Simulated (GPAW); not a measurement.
Consider BP (P6_3mc).

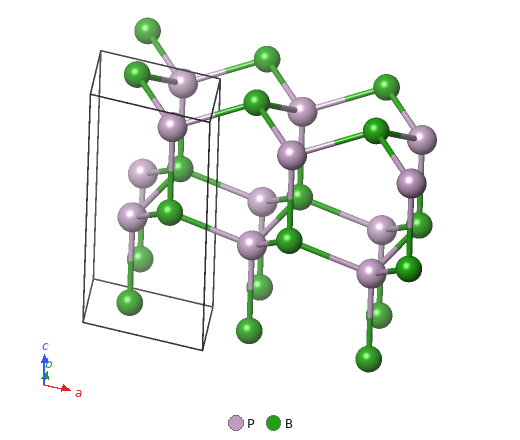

The structure (phosphorus pink, boron green). 3×2×1 cells are drawn. Some periodic images of atoms are drawn too.

```cif
data_structure
_symmetry_space_group_name_H-M 'P 1'
_symmetry_Int_Tables_number 1
_cell_length_a 3.1883
_cell_length_b 3.1883
_cell_length_c 5.2901
_cell_angle_alpha 90.000
_cell_angle_beta 90.000
_cell_angle_gamma 120.000
_cell_volume 46.57
loop_
_atom_site_label
_atom_site_type_symbol
_atom_site_fract_x
_atom_site_fract_y
_atom_site_fract_z
_atom_site_occupancy
P1 P 0.33333 0.66667 0.37459 1
P2 P 0.66667 0.33333 0.87459 1
B3 B 0.33333 0.66667 0.00041 1
B4 B 0.66667 0.33333 0.50041 1
```

Absorber: atom 1, with 3 B at 1.96 Å and 1 B at 1.98 Å (tetrahedral, site symmetry 3m). Method: GPAW, LDA, full core hole (charged cell), 12-atom cell with 5.5 Å between holes, 5×5×5 k points, dipole transitions, Gaussian full width 0.9 eV up to 4 eV, rising linearly to 3.5 eV at 25 eV.

Predict the near-edge structure at the P K edge.

Main maxima up to 24 eV above the zero (height): 2.0 eV (1.61), 3.6 eV (1.66), 7.0 eV (1.01) and 15.3 eV (1.26). A K edge sees empty p states on the absorber. The total-energy difference plus the lowest empty eigenvalue puts the zero at 2148.32 eV. One term is added: -15.84 eV, since the hole is spin-paired here and a spin-polarised one costs that much less in the free atom (computed apart). The photon energy is then 2132.48 eV. The functional and the charged cell's background leave an error in such absolute values: in the free atom LDA prices this hole 8.5 eV below PBE (computed apart), and PBE is itself good to a few eV.

The P K spectrum (energy from the lowest empty level; intensity scaled to a mean of 1 over the first 20 eV; polarised curves are means over the symmetry-equivalent atoms):

```
E (eV)  isotropic  ε ⊥ c  ε ∥ c
  -2.0       0.00   0.00   0.00
  -0.5       0.01   0.01   0.01
   1.0       1.03   1.08   0.92
   2.5       1.56   1.29   2.08
   4.0       1.48   1.75   0.95
   5.5       0.92   0.93   0.90
   7.0       1.01   0.99   1.05
   8.5       0.88   0.87   0.90
  10.0       0.80   0.74   0.92
  11.5       0.79   0.76   0.86
  13.0       0.90   0.87   0.95
  14.5       1.17   1.23   1.06
  16.0       1.21   1.29   1.06
  17.5       0.87   0.86   0.89
  19.0       0.60   0.59   0.61
  20.5       0.54   0.54   0.53
  22.0       0.51   0.49   0.54
  23.5       0.48   0.46   0.52
  25.0       0.47   0.46   0.48
```

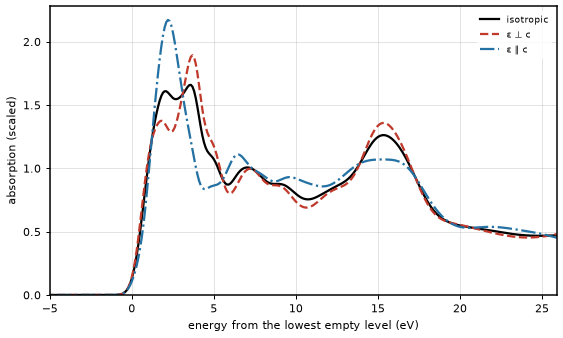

The P K edge.

The holes are only 5.5 Å apart, so the shape is probably not converged with cell size; no larger cell was run here. The mesh is coarse (0.27 Å⁻¹ between points), so small maxima may be mesh ripples. The structure is a computed Materials Project entry and may be a hypothetical form.

What the underlying runs cost (GPAW, LDA, BP, cutoff 430 eV), all on 4 MPI ranks of Intel Xeon Platinum 8488C (Sapphire Rapids), shared host:

| run | atoms | k-mesh | spectrum's k-mesh | empty bands | core hole | wall time |
| --- | --- | --- | --- | --- | --- | --- |
| SCF | 4 | 9×9×5 | – | – | – | 5.3 s |
| core-level spectrum | 12 | 4×4×4 | 5×5×5 | 86 | FCH | 80 s |

[Banner, clock and machine lines of the logs are left out without a mark of their own.]

[Logs are printed without paths, hosts, clocks, repeated set-up lines and the standing remarks that a program may print on its own settings, such as how far it seeks lower states.]

[Hosts, paths, dates, database ids (printed as entryN), source tags and the programs' standing remarks are cut or masked in the printed files.]

[Lists of maxima count a maximum above −3 eV only where it reaches 4 % of the highest in the window and stands out from its surroundings by 2 % of it (1.5 % where it reaches 55 %); shoulders and weaker maxima are passed over, and of the rest the first, up to two pre-edge ones and the few strongest are named.]
